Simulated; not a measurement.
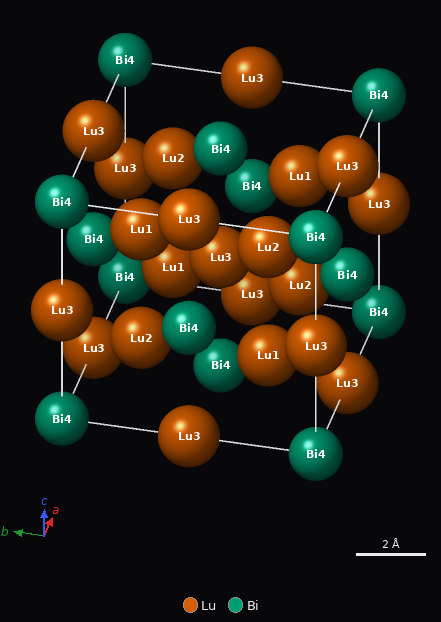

**Figure 1.** The structure (spheres-only view of the cell 4 times as large as that of the calculation, set on its symmetry axes, seen at an oblique angle; atoms are numbered from 1 in the order of the input). An atom can appear more than once, as a periodic image.

# Run report: Lu₃Bi, band-structure calculation

Lu₃Bi (4 atoms in the cell), computed with DFT PBE, scalar-relativistic, plane waves, PAW, no spin polarisation.

The structure was made by a generator, so it may or may not be a known phase. Figures and captions count atoms from 1; the log counts them from 0 in places.

### Input
```yaml
crystal:
  lattice:
    - [0.0, 3.8247409322, 3.8247409322]
    - [3.8247409322, 0.0, 3.8247409322]
    - [3.8247409322, 3.8247409322, 0.0]
  atoms:
    - { symbol: Lu, position: [0.25, 0.25, 0.25] }
    - { symbol: Lu, position: [0.75, 0.75, 0.75] }
    - { symbol: Lu, position: [0.5, 0.5, 0.5] }
    - { symbol: Bi, position: [0.0, 0.0, 0.0] }
basis:
  ecutwfc: 420
kpoints:
  mp_grid: { grid: [10, 10, 10] }
  band_path:
    path:
      - [[0.0, 0.0, 0.0], [0.5, 0.0, 0.5], [0.625, 0.25, 0.625]]
      - [[0.375, 0.375, 0.75], [0.0, 0.0, 0.0], [0.5, 0.5, 0.5], [0.5, 0.25, 0.75], [0.5, 0.0, 0.5]]
    npoints: 14
hamiltonian:
  xc: pbe
scf:
  occupations: { method: gaussian, width: 0.1 }
  n_extra_bands: 10
output:
  forces: true
  stress: true
  eigenvalues: true
  populations: true
  dos: { projected: true, de: 0.02, nscf_kmesh: { grid: [12, 12, 12] } }
  bader: true
  write_density: true
  write_potential: true
  elf: true
  volumetric_format: npy
```

Machine: 1 thread of Intel Xeon (Granite Rapids), 12 GiB of memory available, shared host.

Run as:
```bash
dft run input.yaml --threads 1 --pin off --max-ram 2560MiB --backend cpu --events-out ev --progress --plain --runs-dir out
```

### What the program printed
```
Lu: projections on atomic orbitals take those of the free atom [Kr 4d10] 4f14 5s2 5p6 5d1 6s2, of charge +0.00 (hamiltonian.pseudopotentials.projection_atoms); the dataset's partial waves leave at most 5.1e-5 of an orbital's norm unspanned inside its sphere
scf.n_extra_bands = 10 over 45 filled bands (N_el = 90.0): the run solves 55 bands
Engine: dft, x86_64-unknown-linux-gnu
Pseudopotentials: kind: paw
Pseudopotential: Lu, paw, valence charge 25, recommended cutoff 420 eV (normal), Lu.paw
Pseudopotential: Bi, paw, valence charge 15, recommended cutoff 420 eV (normal), Bi.paw
Functional definition: PBE
  parameter kappa = 0.804
  parameter beta = 0.06672455060314922
  exchange = pbe_x(kappa = kappa, mu = beta*pi^2/3)
  correlation = pbe_c(beta = beta)
Crystal: 4 atoms, lattice volume = 111.902 Å³
Basis set: ecut = 420 eV, 2133 PW (Γ), exchange–correlation on 80×80×80 points (8 copies of the dense FFT grid, shifted against one another)
Bands: 55, of which v1, the nominal top of the filled ones, is band 45 counted from 1 (44 counted from 0)
Symmetry: 48 space group operations
Space group: Fm-3m (ITA 225), of the structure as read, at distance tolerance 4.8e-5 Å
k-points: 47 of 1000
Non-local potential: Lu, projectors of the file, l = 0: 3, l = 1: 2, l = 2: 2, l = 3: 3
Non-local potential: Bi, projectors of the file, l = 0: 2, l = 1: 2, l = 2: 2, l = 3: 2
PAW form: soft (Blöchl's): semilocal exchange-correlation on the pseudo side does not see the compensation charge
PAW one-centre angular grid: Lu, 590 points (default); XC on 64 Gauss nodes
PAW one-centre angular grid: Bi, 590 points (default); XC on 64 Gauss nodes
Initial density: superposition of atomic densities (neutral atoms: chi_scale 0, normalization atom), corrected by the library's trained network
Initial wavefunctions: pseudopotential atomic-orbital guess
Functional: x = pbe(κ = 0.804, μ = 0.2195149727645171), c = pbe(β = 0.06672455060314922)
SCF iter   1: F=—  HF=-56594.052662 eV  |F-HF|=—  |Δ(HF+E_count)|=         —  Δρ=2.40e-3  dr2=8.11e-3  ethr=1.77e-3  ⟨swp⟩=7.2  Hψ=10461  notcnv=0  defer=3
preconditioner: auto → Kerker (q_TF=auto, 2.631 Å⁻¹)  [metal: Δε(μ)=0.003 eV  Ē_g=13.976 eV  σ=0.100 eV  W_gap=0.02  n_scr=26 (ndim 8)  ℏωp=32.2 eV  f_vac=0.000  D(μ)=6.74/eV (n_scr^D=64)]
SCF iter   2: F=—  HF=-56594.042428 eV  |F-HF|=—  |Δ(HF+E_count)|=   1.02e-2  Δρ=1.74e-3  dr2=3.58e-3  ethr=9.01e-6  ⟨swp⟩=3.1  Hψ=7337  notcnv=0  defer=23
SCF iter   3: F=—  HF=-56594.039524 eV  |F-HF|=—  |Δ(HF+E_count)|=   2.90e-3  Δρ=1.08e-3  dr2=2.01e-3  ethr=3.98e-6  ⟨swp⟩=3.2  Hψ=5888  notcnv=0  defer=23
SCF iter   4: F=—  HF=-56594.039168 eV  |F-HF|=—  |Δ(HF+E_count)|=   3.57e-4  Δρ=2.66e-4  dr2=1.05e-4  ethr=2.24e-6  ⟨swp⟩=2.0  Hψ=3950  notcnv=0  defer=23
SCF iter   5: F=—  HF=-56594.039082 eV  |F-HF|=—  |Δ(HF+E_count)|=   8.61e-5  Δρ=1.23e-4  dr2=1.66e-5  ethr=1.16e-7  ⟨swp⟩=2.9  Hψ=5763  notcnv=0  defer=23
SCF iter   6: F=—  HF=-56594.039075 eV  |F-HF|=—  |Δ(HF+E_count)|=   7.04e-6  Δρ=7.91e-5  dr2=6.23e-6  ethr=1.85e-8  ⟨swp⟩=3.0  Hψ=5743  notcnv=0  defer=23
SCF iter   7: F=—  HF=-56594.039059 eV  |F-HF|=—  |Δ(HF+E_count)|=   1.62e-5  Δρ=4.16e-5  dr2=1.29e-6  ethr=6.92e-9  ⟨swp⟩=3.0  Hψ=6037  notcnv=0  defer=23
SCF iter   8: F=—  HF=-56594.039058 eV  |F-HF|=—  |Δ(HF+E_count)|=   5.39e-8  Δρ=1.28e-5  dr2=1.27e-7  ethr=1.43e-9  ⟨swp⟩=2.7  Hψ=5062  notcnv=0  defer=23
SCF iter   9: F=-56594.039058 eV  HF=-56594.039058 eV  |F-HF|=4.93e-9  |Δ(HF+E_count)|=   3.89e-7  Δρ=4.31e-6  dr2=1.42e-8  ethr=1.11e-10  ⟨swp⟩=20.8  Hψ=35129  notcnv=0
SCF 1 converged in 9 iterations: F = -56594.039058 eV  dr2 = 1.42e-8
  greatest PAW one-centre occupation: 0.998 electrons in one spin orbital (limit 2), on the Lu atom at site 2 (counted from 0), in its partial waves of l = 0
```

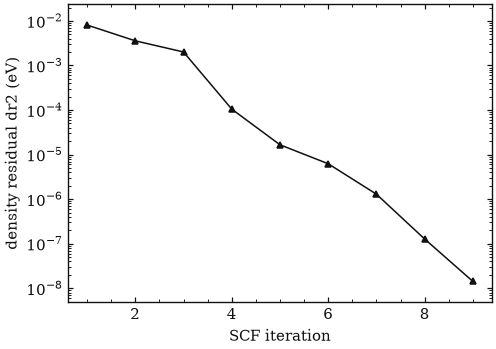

**Figure 2.** Convergence of the self-consistent field: density residual dr2 against the SCF iteration. The residual falls at every step.

```
NSCF: frozen V_eff on 86 k-points
NSCF: frozen V_eff on 72 k-points
SCF converged after 9 iterations
Free energy (F): -56594.039058 eV
Harris-Foulkes:  -56594.039058 eV  (|F-HF|=4.93e-9)
Internal energy: -56594.004632 eV  (E = F + TS)
E sigma→0 (E₀):  -56594.021845 eV
Entropy (-TS):   -0.034426 eV (-8.606 meV/atom)
Fermi energy:    14.473312 eV
--- Per-component energies (eV) ---
  E_band       = -26.961734
  E_kinetic    = 1558.386417
  E_local      = -21708.835227  (includes V_loc(G=0)·N_el)
  E_nonlocal   = 2290.664673
  E_hartree    = 8991.223095
  E_xc         = -804.848260
  E_vxc        = -918.142517  (∫ρ·V_xc dr)
  E_paw        = -32787.825698  (= ΣΔE_a)
  E_vpaw       = 768.518388  (= ΣTr[D̂ρ^β])
  E_aug_tail   = -0.000340  (compensation charges beyond the density's cutoff)
  E_ewald      = -14132.769292
  E_smearing   = -0.034426  (= −TS)
  E_closure    = -0.000000  (closes the sum)
  Σ components = -56594.039058   (vs F -56594.039058, Δ=0.00e0)
--- Forces (eV/Å), atoms counted from 1 ---
  atom   1  Lu     0.00000000     0.00000000     0.00000000
  atom   2  Lu    -0.00000000    -0.00000000    -0.00000000
  atom   3  Lu     0.00000000    -0.00000000    -0.00000000
  atom   4  Bi    -0.00000000     0.00000000    -0.00000000
  max |Σ_I F_I| component: 1.67e-28 eV/Å
--- Stress (GPa, compression-positive) ---
       -0.008628       0.000000       0.000000
        0.000000      -0.008628       0.000000
       -0.000000       0.000000      -0.008628
  P = ⅓ Tr σ = -0.0086 GPa (-0.086 kbar)
--- Band table (eV; the first three rows and the last of 47) ---
  k-point 0: bands = ["-42.1476", "-42.0106", "-42.0081", "-12.9237", "-12.9237", "-12.9237", "-12.7515", "-12.7515", "-12.7515", "-12.5893", "-12.5893", "-12.5893", "-8.3366", "-8.3366", "-8.3366", "-8.3138", "-8.3138", "3.0067", "9.0544", "9.0713", "9.0713", "9.0713", "9.0715", "9.0715", "9.0715", "9.1602", "9.2110", "9.2110", "9.2110", "9.2133", "9.2133", "9.2133", "9.2179", "9.2179", "9.2179", "9.2209", "9.2210", "9.2210", "9.2210", "11.2740", "11.6527", "11.6527", "11.6527", "13.2864", "13.2864", "14.6763", "14.6763", "14.6763", "17.6863", "17.6863", "17.6863", "17.8948", "17.8948", "17.8948", "18.6718"]
  k-point 1: bands = ["-42.1473", "-42.0107", "-42.0083", "-12.9285", "-12.9282", "-12.9282", "-12.7466", "-12.7466", "-12.7381", "-12.5986", "-12.5896", "-12.5896", "-8.3374", "-8.3367", "-8.3367", "-8.3136", "-8.3136", "3.0446", "9.0551", "9.0678", "9.0715", "9.0715", "9.0716", "9.0719", "9.0719", "9.1643", "9.2101", "9.2101", "9.2103", "9.2131", "9.2134", "9.2134", "9.2167", "9.2178", "9.2178", "9.2200", "9.2201", "9.2201", "9.2210", "10.6591", "11.6284", "11.6284", "12.4115", "13.3951", "13.3951", "14.4720", "14.6613", "14.6613", "17.0045", "17.4365", "17.4365", "18.0621", "18.0621", "18.1898", "18.8738"]
  k-point 2: bands = ["-42.1465", "-42.0111", "-42.0088", "-12.9389", "-12.9389", "-12.9353", "-12.7350", "-12.7350", "-12.7097", "-12.6216", "-12.5904", "-12.5904", "-8.3396", "-8.3372", "-8.3372", "-8.3132", "-8.3132", "3.1450", "9.0570", "9.0601", "9.0717", "9.0717", "9.0721", "9.0735", "9.0735", "9.1741", "9.2073", "9.2073", "9.2081", "9.2127", "9.2134", "9.2134", "9.2134", "9.2170", "9.2172", "9.2172", "9.2184", "9.2184", "9.2212", "10.0713", "11.5797", "11.5797", "13.2556", "13.6759", "13.6759", "14.1857", "14.6327", "14.6327", "16.1609", "17.0718", "17.0718", "18.0655", "18.0655", "18.5014", "18.8163"]
  k-point 46: bands = ["-42.1432", "-42.0119", "-42.0112", "-13.0097", "-12.9592", "-12.9124", "-12.7645", "-12.6592", "-12.6551", "-12.6296", "-12.6098", "-12.5975", "-8.3443", "-8.3422", "-8.3400", "-8.3129", "-8.3123", "3.4989", "9.0701", "9.0708", "9.0718", "9.0728", "9.0733", "9.0738", "9.0763", "9.1846", "9.1904", "9.1928", "9.1949", "9.2016", "9.2025", "9.2050", "9.2116", "9.2130", "9.2194", "9.2196", "9.2232", "9.2324", "9.2389", "10.0914", "10.6021", "11.1561", "12.5852", "13.8121", "14.3679", "15.1101", "15.3149", "15.5728", "15.6736", "16.0507", "17.1004", "17.2868", "17.3296", "17.4334", "19.1439"]
--- Löwdin populations: 4 sites ---
  site symbol       q [e]
     0     Lu     24.9439
     1     Lu     24.9439
     2     Lu     24.9272
     3     Bi     14.9984
  spilling = 0.002074 (of n_electrons = 90.000000)
--- Bader charges: 4 sites ---
  site symbol  charge [e]  shift [e]
     0     Lu      0.6002     0.0000
     1     Lu      0.6002     0.0000
     2     Lu      0.2007     0.0000
     3     Bi     -1.4011     0.0000
  estimated error of the sums over rays = 5.4e-4 e
```

### File bader_charges.tsv
```
# site	symbol	x_ang	y_ang	z_ang	partial_charge_e	electrons	volume_ang3	relative_density_drop	shared_charge_e	partial_wave_shift_e
# quadrature_error_electrons = 5.4e-4
0	Lu	1.9124	1.9124	1.9124	0.60017	70.39983	23.76	-	0.60017	0.00000
1	Lu	5.7371	5.7371	5.7371	0.60017	70.39983	23.76	-	0.60017	0.00000
2	Lu	3.8247	3.8247	3.8247	0.20072	70.79928	26.97	-	0.20072	0.00000
3	Bi	0.0000	0.0000	0.0000	-1.40106	84.40106	37.42	-	-1.40106	0.00000
```

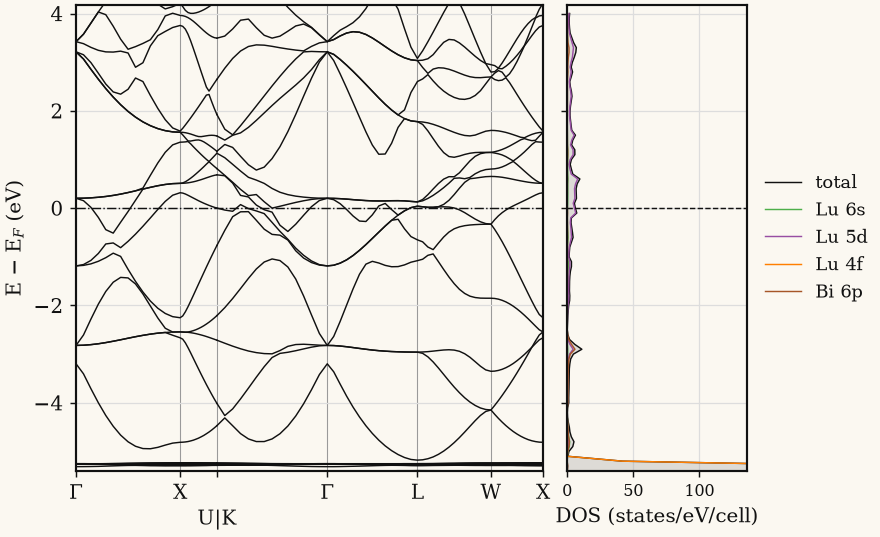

**Figure 3.** Band structure along Γ–X–U|K–Γ–L–W–X and density of states (projected on Löwdin-orthogonalised atomic shells), with energies from the Fermi level. Bands cross the Fermi level: a metal at this level of theory.

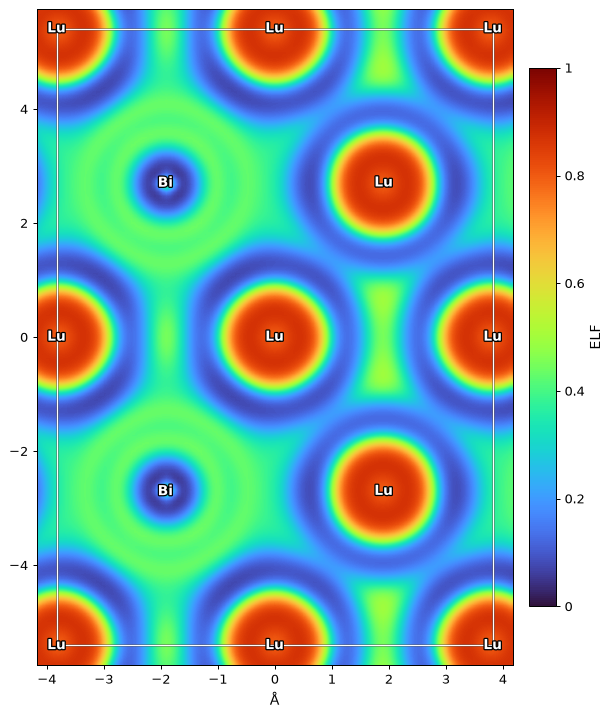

**Figure 4.** ELF on the (011) plane of the conventional cell. Lu–Lu (3.31 Å): the ELF is about 0.20 at the midpoint (no shared electron pair). Lu–Bi (3.31 Å): the ELF is about 0.25 at the midpoint and 0.10 at its lowest between the atoms, which marks ionic bonding with no shared pair. Lu–Bi (3.82 Å): the ELF is about 0.35 at the midpoint and 0.10 at its lowest between the atoms, which marks ionic bonding with no shared pair. The strong features right at Lu lie inside the PAW spheres (semicore, d or f shells) and say nothing about bonding. Core electrons are frozen (PAW), so the fields are smoothed inside the atomic spheres.

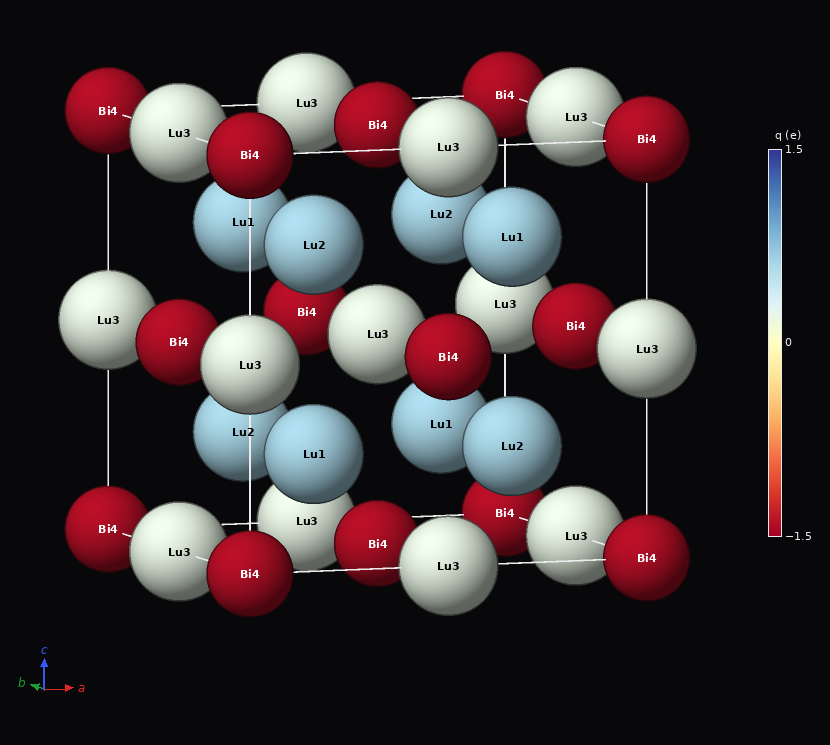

**Figure 5.** Bader charges, as the colour of each atom (spheres-only view of the cell 4 times as large as that of the calculation, set on its symmetry axes, seen slightly off an axis; atoms are numbered from 1 in the order of the input). By element: Lu +0.20 to +0.60 and Bi −1.40 e.

### Summary

| quantity | value |
| --- | --- |
| outcome | converged |
| space group (tolerance 0.01 Å) | Fm-3m (225) |
| electrons treated | 90 |
| free energy | −56594.0391 eV |
| Fermi energy | 14.473 eV |
| gap on the k-point mesh | none (metallic) |
| pressure | −0.01 GPa |
| largest force (length of the vector) | under 0.001 eV/Å |
| wall time | 36 s |
| peak memory | 0.72 GiB |

### Notes

Spin–orbit coupling is left out, which matters for Bi.
